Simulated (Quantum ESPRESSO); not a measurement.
# The valence band of TiS2 as photoemission sees it, part 4 of 22

Wanted: projected DOS of TiS2, weighted into photoemission and X-ray emission spectra, at several levels of theory.

Quantum ESPRESSO 7.5; DFT, PBE, plane waves, ultrasoft GBRV pseudopotentials, scalar-relativistic (the session's first sound run).

So far. Step 2 (The base run: self-consistent run): The run ends at a pressure of 0.42 GPa, with forces up to 0.15 eV/Å.

The database entry behind the starting cell is an old determination (1949), so it need not match the best structure at ambient conditions.

## Step 4: Projected DOS and spectra (continued)

Sums over each group's atoms; left-over states aren't shared out by site. Site centres, by row:

```
group  element  shell  occupied states  centre of occupied part (eV)  centre up to the window's top (eV)
  Ti1       Ti     4s            0.545                        -8.374                               1.011
  Ti1       Ti     3d            2.319                        -3.313                              0.8047
   S2        S     3s            3.712                        -11.71                               -10.8
   S2        S     3p            9.178                        -2.931                              -1.631
```

Shapes are the site's partial DOS without matrix elements, which overweights lines from ligand s bands. Emission peaks, by row:

| line | energy (eV) | height (%) |
| --- | --- | --- |
| Ti L-alpha | -12 | 12.2 |
| Ti L-alpha | -4.301 | 28.16 |
| Ti L-alpha | -2.701 | 100 |
| S K-beta | -4.251 | 72.11 |
| S K-beta | -2.701 | 100 |
| S K-beta, E along x | -4.251 | 74.99 |
| S K-beta, E along x | -2.701 | 102.3 |
| S K-beta, E along y | -4.251 | 74.99 |
| S K-beta, E along y | -2.701 | 102.3 |
| S K-beta, E along z | -4.301 | 66.78 |
| S K-beta, E along z | -2.751 | 95.73 |
| S L2,3 | -12 | 100 |

The broadened DOS, unweighted empty DOS by E, zero at the Fermi level; read off at these points:

| E (eV) | broadened DOS, unweighted empty DOS (states/eV/cell) |
| --- | --- |
| -0.50 | 0.00626 |
| 0.00 | 0.455 |
| 0.50 | 2.12 |
| 1.00 | 2.28 |
| 1.50 | 4.53 |
| 1.67 | 4.82 |
| 2.00 | 2.55 |
| 2.50 | 0.417 |
| 3.00 | 2.87 |
| 3.27 | 3.53 |
| 3.50 | 3.23 |
| 4.00 | 1.45 |
| 4.50 | 0.102 |
| 5.00 | 6.2e-4 |
| 5.50 | 0.0411 |
| 6.00 | 0.285 |
| 6.50 | 0.737 |
| 7.00 | 1.51 |
| 7.50 | 2.07 |
| 8.00 | 2.02 |
| 8.50 | 2.61 |

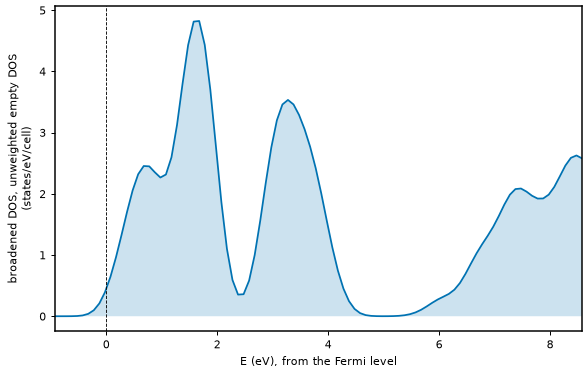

Broadened DOS, unweighted empty DOS against E.

Recipe: projected DOS times atomic cross section and asymmetry factor (linear light, 0° from the polarisation), occupied states only, Fermi edge at 20 K, a Lorentzian width of 0.2 eV growing by 0 eV per eV of binding energy, and a resolution of 0.45 eV. Curves are cut 10 eV under the photon energy, above any shell that the free atom's threshold puts out of reach, or at the lower edge of the window: 11 eV at 21.2 eV, 15.5 eV at 40.8 eV, 15.5 eV at 900 eV, 15.5 eV at 1486.7 eV and 15.5 eV at 5950 eV. A star in tables and legends marks shells that hold the states left over by the projection (1.2 % of the filled ones), a stand-in for orbitals that the files don't project on. Matrix elements of the solid and inelastic losses aren't modelled, nor non-dipole terms, which matter above 3 keV.

Share of each shell in the spectrum's area (%), by photon energy:

| shell | 21.2 eV | 40.8 eV | 900 eV | 1486.7 eV | 5950 eV |
| --- | --- | --- | --- | --- | --- |
| Ti 4s | 0.2 | 0.9 | 1.7 | 2.2 | 3.8 |
| Ti 3d | 18.7 | 64.9 | 4.4 | 2.2 | 0.2 |
| S 3s | 0.0 | 21.6 | 53.4 | 65.7 | 87.8 |
| S 3p | 81.0 | 12.6 | 40.2 | 29.7 | 8.1 |

The DOS is smeared over a finite mesh, so a small value at the Fermi level depends on both. At the Fermi level the DOS is 0.43 states/eV a cell, and on the broadened curves Ti 3d holds 48 % of the total there.

## Step 5: The base run: bands

The bands are solved at chosen points on the fixed potential.

The input, bands.in:

```
&control
  calculation = 'bands'
  prefix = 'pes'
  outdir = './tmp'
  pseudo_dir = './pp'
  verbosity = 'high'
/
&system
  ibrav = 0
  nat = 3
  ntyp = 2
  ecutwfc = 40.0
  ecutrho = 200.0
  occupations = 'smearing'
  nbnd = 22
  smearing = 'fd'
  degauss = 0.00147
/
&electrons
  conv_thr = 1.8e-08
  mixing_beta = 0.5
  electron_maxstep = 120
  diago_full_acc = .true.
/
ATOMIC_SPECIES
Ti 47.8670 ti_pbe_v1.4.uspp.F.UPF
S 32.0600 s_pbe_v1.4.uspp.F.UPF
CELL_PARAMETERS angstrom
 3.412000000 0.000000000 0.000000000
 -1.706000000 2.954878678 0.000000000
 0.000000000 0.000000000 5.695000000
ATOMIC_POSITIONS crystal
Ti 0.000000000 0.000000000 0.000000000
S 0.666666667 0.333333333 0.750000000
S 0.333333333 0.666666667 0.250000000
K_POINTS crystal
93
 0.00000000 0.00000000 0.00000000 1
 0.05000000 0.00000000 0.00000000 1
 0.10000000 0.00000000 0.00000000 1
 0.15000000 0.00000000 0.00000000 1
 0.20000000 0.00000000 0.00000000 1
 0.25000000 0.00000000 0.00000000 1
 ! [... 85 more points ...]
 0.33333300 0.33333300 0.05000000 1
 0.33333300 0.33333300 0.00000000 1
```

Command:

```bash
OMP_NUM_THREADS=1 mpirun -n 4 pw.x -nk 4 -in bands.in > bands.out
```

What it wrote:

```text
[banner, memory and clock lines left out]
Program PWSCF v.7.5 starts

          URL

     Atomic positions and unit cell read from directory:
     ./tmp/pes.save/

     Message from routine setup:
     using ibrav=0 with symmetry is DISCOURAGED, use correct ibrav instead

     G-vector sticks info

     bravais-lattice index     =            0
     lattice parameter (alat)  =       6.4477  a.u.
     unit-cell volume          =     387.4708 (a.u.)^3
     number of atoms/cell      =            3
     number of atomic types    =            2
     number of electrons       =        24.00
     number of Kohn-Sham states=           22
     kinetic-energy cutoff     =      40.0000  Ry
     charge density cutoff     =     200.0000  Ry
     Exchange-correlation=  SLA  PW   PBX  PBC
                           (   1   4   3   4   0   0   0)

     celldm(1)=   6.447746  celldm(2)=   0.000000  celldm(3)=   0.000000
     celldm(4)=   0.000000  celldm(5)=   0.000000  celldm(6)=   0.000000

     crystal axes: (cart. coord. in units of alat)
               a(1) = (   1.000000   0.000000   0.000000 )
               a(2) = (  -0.500000   0.866025   0.000000 )
               a(3) = (   0.000000   0.000000   1.669109 )

     reciprocal axes: (cart. coord. in units 2 pi/alat)
               b(1) = (  1.000000  0.577350 -0.000000 )
               b(2) = (  0.000000  1.154701  0.000000 )
               b(3) = (  0.000000 -0.000000  0.599122 )

     PseudoPot. # 1 for Ti read from file:
     ./pp/ti_pbe_v1.4.uspp.F.UPF
     Pseudo is Ultrasoft + core correction, Zval = 12.0
     Generated by new atomic code, or converted to UPF format
     Using radial grid of  851 points,  6 beta functions with:
                l(1) =   0
                l(2) =   0
                l(3) =   1
                l(4) =   1
                l(5) =   2
                l(6) =   2
     Q(r) pseudized with  6 coefficients,  rinner =    1.000   1.000   1.000
                                                       1.000   1.000

     PseudoPot. # 2 for S  read from file:
     ./pp/s_pbe_v1.4.uspp.F.UPF
     Pseudo is Ultrasoft + core correction, Zval =  6.0
     Generated by new atomic code, or converted to UPF format
     Using radial grid of  907 points,  6 beta functions with:
                l(1) =   0
                l(2) =   0
                l(3) =   1
                l(4) =   1
                l(5) =   2
                l(6) =   2
     Q(r) pseudized with  8 coefficients,  rinner =    1.300   1.300   1.300
                                                       1.300   1.300

     atomic species   valence    mass     pseudopotential
     Ti               12.00    47.86700     Ti( 1.00)
     S                 6.00    32.06000     S ( 1.00)

     12 Sym. Ops., with inversion, found

                                    s                        frac. trans.

      isym =  1     identity

 cryst.   s( 1) = (     1          0          0      )
                  (     0          1          0      )
                  (     0          0          1      )

 cart.    s( 1) = (  1.0000000  0.0000000  0.0000000 )
                  (  0.0000000  1.0000000  0.0000000 )
                  (  0.0000000  0.0000000  1.0000000 )

      isym =  2     180 deg rotation - cart. axis [1,0,0]

 cryst.   s( 2) = (     1          0          0      )
                  (    -1         -1          0      )
                  (     0          0         -1      )

 cart.    s( 2) = (  1.0000000  0.0000000  0.0000000 )
                  (  0.0000000 -1.0000000  0.0000000 )
                  (  0.0000000  0.0000000 -1.0000000 )

      isym =  3     120 deg rotation - cryst. axis [0,0,1]

 cryst.   s( 3) = (     0          1          0      )
                  (    -1         -1          0      )
                  (     0          0          1      )

 cart.    s( 3) = ( -0.5000000 -0.8660254  0.0000000 )
                  (  0.8660254 -0.5000000  0.0000000 )
                  (  0.0000000  0.0000000  1.0000000 )

      isym =  4     120 deg rotation - cryst. axis [0,0,-1]

 cryst.   s( 4) = (    -1         -1          0      )
                  (     1          0          0      )
                  (     0          0          1      )

 cart.    s( 4) = ( -0.5000000  0.8660254  0.0000000 )
                  ( -0.8660254 -0.5000000  0.0000000 )
                  (  0.0000000  0.0000000  1.0000000 )

      isym =  5     180 deg rotation - cryst. axis [0,1,0]

 cryst.   s( 5) = (    -1         -1          0      )
[...]
cart.    s( 5) = ( -0.5000000 -0.8660254  0.0000000 )
[...]
isym =  6     180 deg rotation - cryst. axis [1,1,0]

 cryst.   s( 6) = (     0          1          0      )
[...]
cart.    s( 6) = ( -0.5000000  0.8660254  0.0000000 )
[...]
isym =  7     inversion

 cryst.   s( 7) = (    -1          0          0      )
[...]
cart.    s( 7) = ( -1.0000000  0.0000000  0.0000000 )
[...]
isym =  8     inv. 180 deg rotation - cart. axis [1,0,0]

 cryst.   s( 8) = (    -1          0          0      )
[...]
cart.    s( 8) = ( -1.0000000  0.0000000  0.0000000 )
[...]
isym =  9     inv. 120 deg rotation - cryst. axis [0,0,1]

 cryst.   s( 9) = (     0         -1          0      )
[...]
cart.    s( 9) = (  0.5000000  0.8660254  0.0000000 )
[...]
isym = 10     inv. 120 deg rotation - cryst. axis [0,0,-1]

 cryst.   s(10) = (     1          1          0      )
[...]
cart.    s(10) = (  0.5000000 -0.8660254  0.0000000 )
[...]
isym = 11     inv. 180 deg rotation - cryst. axis [0,1,0]

 cryst.   s(11) = (     1          1          0      )
                  (     0         -1          0      )
                  (     0          0          1      )

 cart.    s(11) = (  0.5000000  0.8660254  0.0000000 )
                  (  0.8660254 -0.5000000  0.0000000 )
                  (  0.0000000  0.0000000  1.0000000 )

      isym = 12     inv. 180 deg rotation - cryst. axis [1,1,0]

 cryst.   s(12) = (     0         -1          0      )
                  (    -1          0          0      )
                  (     0          0          1      )

 cart.    s(12) = (  0.5000000 -0.8660254  0.0000000 )
                  ( -0.8660254 -0.5000000  0.0000000 )
                  (  0.0000000  0.0000000  1.0000000 )

   Cartesian axes

     site n.     atom                  positions (alat units)
         1        Ti     tau(   1) = (   0.0000000   0.0000000   0.0000000  )
[...]
k(   90) = (   0.3333330   0.3333330   0.1500000), wk =   0.0215054
        k(   91) = (   0.3333330   0.3333330   0.1000000), wk =   0.0215054
        k(   92) = (   0.3333330   0.3333330   0.0500000), wk =   0.0215054
        k(   93) = (   0.3333330   0.3333330   0.0000000), wk =   0.0215054

     Dense  grid:    18571 G-vectors     FFT dimensions: (  30,  30,  50)

     Smooth grid:    13225 G-vectors     FFT dimensions: (  25,  25,  45)

     Dynamical RAM for                 wfc:       0.56 MB

     Dynamical RAM for     wfc (w. buffer):       0.56 MB

     Dynamical RAM for           str. fact:       0.57 MB

     Dynamical RAM for           local pot:       0.00 MB

     Dynamical RAM for          nlocal pot:       1.36 MB

     Dynamical RAM for                qrad:       2.27 MB

     Dynamical RAM for          rho,v,vnew:       1.88 MB

     Dynamical RAM for           G-vectors:       1.16 MB

     Dynamical RAM for          h,s,v(r/c):       0.09 MB

     Dynamical RAM for          <psi|beta>:       0.02 MB

     Dynamical RAM for                 psi:       1.11 MB

     Dynamical RAM for                hpsi:       1.11 MB

     Dynamical RAM for                spsi:       1.11 MB

     Dynamical RAM for      wfcinit/wfcrot:       1.12 MB

     Dynamical RAM for           addusdens:      13.53 MB

     Check: negative core charge=   -0.000003

     The potential is recalculated from file :
     ./tmp/pes.save/charge-density

     negative rho (up, down):  1.631E-03 0.000E+00
     Starting wfcs are   18 randomized atomic wfcs +    4 random wfcs

     Band Structure Calculation
     Davidson diagonalization with overlap

     Computing kpt #:     1  of    24 on this pool

     Computing kpt #:     2  of    24 on this pool

     Computing kpt #:     3  of    24 on this pool

     Computing kpt #:     4  of    24 on this pool

     Computing kpt #:     5  of    24 on this pool

     Computing kpt #:     6  of    24 on this pool

     Computing kpt #:     7  of    24 on this pool

     Computing kpt #:     8  of    24 on this pool

     Computing kpt #:     9  of    24 on this pool

     Computing kpt #:    10  of    24 on this pool

     Computing kpt #:    11  of    24 on this pool

     Computing kpt #:    12  of    24 on this pool

     Computing kpt #:    13  of    24 on this pool

     Computing kpt #:    14  of    24 on this pool

     Computing kpt #:    15  of    24 on this pool

     Computing kpt #:    16  of    24 on this pool

     Computing kpt #:    17  of    24 on this pool

     Computing kpt #:    18  of    24 on this pool

     Computing kpt #:    19  of    24 on this pool

     Computing kpt #:    20  of    24 on this pool

     Computing kpt #:    21  of    24 on this pool

     Computing kpt #:    22  of    24 on this pool

     Computing kpt #:    23  of    24 on this pool

     Computing kpt #:    24  of    24 on this pool

     ethr =  7.50E-11,  avg # of iterations = 48.3

     End of band structure calculation

          k = 0.0000 0.0000 0.0000 (  1677 PWs)   bands (ev):

   -49.8406 -26.0675 -26.0220 -26.0220  -5.9395  -4.2580   2.4836   5.0424
     5.0424   7.7850   7.8803   7.8803   8.3005   8.3005   8.7158  11.2503
    11.2503  13.8662  14.6739  17.3587  17.3587  19.1320

          k = 0.0500 0.0289 0.0000 (  1675 PWs)   bands (ev):

   -49.8403 -26.0669 -26.0252 -26.0228  -5.9099  -4.2517   2.5203   4.9846
     5.0531   7.5593   7.6835   7.7896   8.4148   8.4860   8.7733  11.1733
    11.2359  14.0576  14.8068  17.2877  17.4658  19.1479

          k = 0.1000 0.0577 0.0000 (  1683 PWs)   bands (ev):

   -49.8395 -26.0651 -26.0344 -26.0248  -5.8224  -4.2334   2.6293   4.8307
     5.0835   6.9655   7.3715   7.7679   8.4480   8.7608   8.9290  11.0334
    11.2050  14.5198  15.1691  17.1262  17.7734  19.1588

          k = 0.1500 0.0866 0.0000 (  1671 PWs)   bands (ev):

   -49.8381 -26.0624 -26.0485 -26.0281  -5.6809  -4.2052   2.8066   4.6225
     5.1273   6.2759   7.0674   7.6473   8.4037   8.9943   9.0994  10.9683
    11.1866  15.0264  15.6540  17.0169  18.2363  18.5788

          k = 0.2000 0.1155 0.0000 (  1669 PWs)   bands (ev):

   -49.8365 -26.0667 -26.0586 -26.0322  -5.4926  -4.1705   3.0447   4.3959
     5.1749   5.5653   6.7979   7.3893   8.3331   9.1576   9.2601  11.0288
    11.2077  15.3203  16.0687  17.1783  17.6782  18.5202

          k = 0.2500 0.1443 0.0000 (  1661 PWs)   bands (ev):

   -49.8347 -26.0863 -26.0548 -26.0367  -5.2678  -4.1341   3.3304   4.1589
     4.9087   5.2139   6.5781   7.0200   8.2561   9.2506   9.4108  11.1750
    11.2743  15.3042  16.1747  16.8965  17.7083  18.3787

          k = 0.3000 0.1732 0.0000 (  1655 PWs)   bands (ev):

   -49.8328 -26.1060 -26.0508 -26.0412  -5.0210  -4.1022   3.6110   3.8817
     4.4331   5.2334   6.4169   6.5945   8.1822   9.2935   9.5450  11.3311
    11.3698  15.1443  15.8803  16.4195  18.1055  18.3610

          k = 0.3500 0.2021 0.0000 (  1651 PWs)   bands (ev):

   -49.8312 -26.1236 -26.0473 -26.0452  -4.7705  -4.0824   3.3578   4.0334
     4.2229   5.2298   6.1617   6.3142   8.1179   9.3110   9.6486  11.4365
    11.4690  14.9748  15.4501  16.1803  17.7161  18.4163

          k = 0.4000 0.2309 0.0000 (  1640 PWs)   bands (ev):

[...]
11.5514  14.8071  15.1796  16.0368  17.4129  18.3341

          k = 0.4500 0.2598 0.0000 (  1634 PWs)   bands (ev):

[...]
11.6048  14.6377  15.1107  15.9613  17.2211  18.1982

          k = 0.5000 0.2887 0.0000 (  1638 PWs)   bands (ev):

[...]
11.6232  14.5680  15.1076  15.9388  17.1555  18.1359

          k = 0.4833 0.3175 0.0000 (  1626 PWs)   bands (ev):

[...]
11.5763  14.6458  15.1282  15.9075  17.1909  18.1541

          k = 0.4667 0.3464 0.0000 (  1638 PWs)   bands (ev):

[...]
11.4522  14.8614  15.1632  15.8610  17.2777  18.2081

          k = 0.4500 0.3753 0.0000 (  1642 PWs)   bands (ev):

[...]
11.4111  15.1350  15.1752  15.9126  17.3809  18.2971

          k = 0.4333 0.4041 0.0000 (  1644 PWs)   bands (ev):

[...]
11.3524  15.0137  15.5463  16.1173  17.4760  18.4191

          k = 0.4167 0.4330 0.0000 (  1644 PWs)   bands (ev):

[...]
11.2760  14.8530  15.9393  16.4307  17.5520  18.5694

[...]
k = 0.3333 0.5773 0.2097 (  1650 PWs)   bands (ev):

[...]
11.2953  15.6371  15.8707  15.8707  17.8095  18.9295

          k = 0.3333 0.5773 0.1797 (  1644 PWs)   bands (ev):

[...]
11.2006  15.3416  16.0885  16.0885  17.9994  18.9086

          k = 0.3333 0.5773 0.1498 (  1653 PWs)   bands (ev):

[...]
11.0980  15.0709  16.3383  16.3384  18.1469  18.8832

          k = 0.3333 0.5773 0.1198 (  1650 PWs)   bands (ev):

[...]
10.9967  14.8361  16.6017  16.6017  18.2581  18.8541

          k = 0.3333 0.5773 0.0899 (  1665 PWs)   bands (ev):

   -49.8273 -26.1103 -26.1103 -26.0390  -4.0604  -4.0604   3.6055   3.6545
     3.6545   5.2785   5.2785   5.3611   8.9646   9.5092   9.5092  10.9051
    10.9051  14.6451  16.8565  16.8565  18.3399  18.8225

          k = 0.3333 0.5773 0.0599 (  1650 PWs)   bands (ev):

   -49.8273 -26.1103 -26.1103 -26.0390  -4.0608  -4.0608   3.5689   3.6917
     3.6917   5.2255   5.2255   5.4244   8.9625   9.5498   9.5498  10.8314
    10.8314  14.5041  17.0760  17.0760  18.3969  18.7910

          k = 0.3333 0.5773 0.0300 (  1662 PWs)   bands (ev):

   -49.8273 -26.1103 -26.1103 -26.0390  -4.0611  -4.0611   3.5466   3.7170
     3.7170   5.1903   5.1903   5.4641   8.9611   9.5776   9.5776  10.7831
    10.7831  14.4176  17.2283  17.2284  18.4309  18.7658

          k = 0.3333 0.5773 0.0000 (  1668 PWs)   bands (ev):

   -49.8273 -26.1103 -26.1103 -26.0390  -4.0612  -4.0612   3.5391   3.7259
     3.7259   5.1778   5.1778   5.4777   8.9606   9.5875   9.5875  10.7662
    10.7662  14.3884  17.2836  17.2836  18.4422  18.7558

     XML data file, pseudopotentials, collected wavefunctions

                                        0.00s GPU  (    1263 calls)
```

Run time: 9.2 s. Hardware: 4 MPI ranks of Intel Xeon Platinum 8488C (Sapphire Rapids), shared host.

Electronic bands along the path, in eV, zero at the Fermi level; # counts the bands kept:

```csv
point,#5,#6,#7,#8,#9,#10,#11,#12
Γ,-2.77,-0.03,0.06,0.06,0.48,0.48,0.90,3.43
M,-2.90,-2.65,-2.63,-1.59,0.21,1.51,1.91,3.67
K,-4.09,-2.64,-2.64,-2.34,1.14,1.77,1.77,2.95
Γ,-2.77,-0.03,0.06,0.06,0.48,0.48,0.90,3.43
A,-2.73,-2.44,-0.11,-0.11,0.47,0.47,1.49,3.73
L,-2.81,-2.80,-1.26,-1.26,-0.06,1.51,1.88,3.34
H,-3.82,-3.02,-2.20,-2.20,1.16,1.46,1.46,3.63
A,-2.73,-2.44,-0.11,-0.11,0.47,0.47,1.49,3.73
jump to L,-2.81,-2.80,-1.26,-1.26,-0.06,1.51,1.88,3.34
M,-2.90,-2.65,-2.63,-1.59,0.21,1.51,1.91,3.67
jump to H,-3.82,-3.02,-2.20,-2.20,1.16,1.46,1.46,3.63
K,-4.09,-2.64,-2.64,-2.34,1.14,1.77,1.77,2.95
```

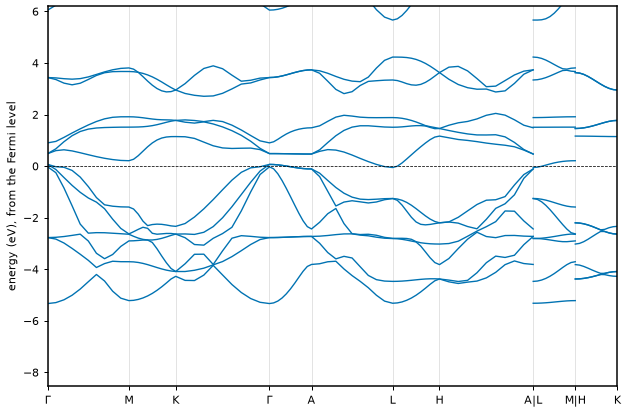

Electronic bands along the path.

Of the bands kept, 3 cross the Fermi level on this path.

(Continued in part 5 of 22.)

[Logs are printed without paths, hosts, clocks, repeated set-up lines and the standing remarks that a program may print on its own settings, such as how far it seeks lower states.]

[Hosts, paths, dates, database ids (printed as entryN), source tags and the programs' standing remarks are cut or masked in the printed files.]

[Maps of the electrostatic potential energy from the unnamed code leave out the sawtooth potential of an applied field or a dipole correction, so their vacuum need not be flat; work functions include it.]

[Peak lists hold at most the 14 tallest peaks of each spectrum; further lines can be left out.]
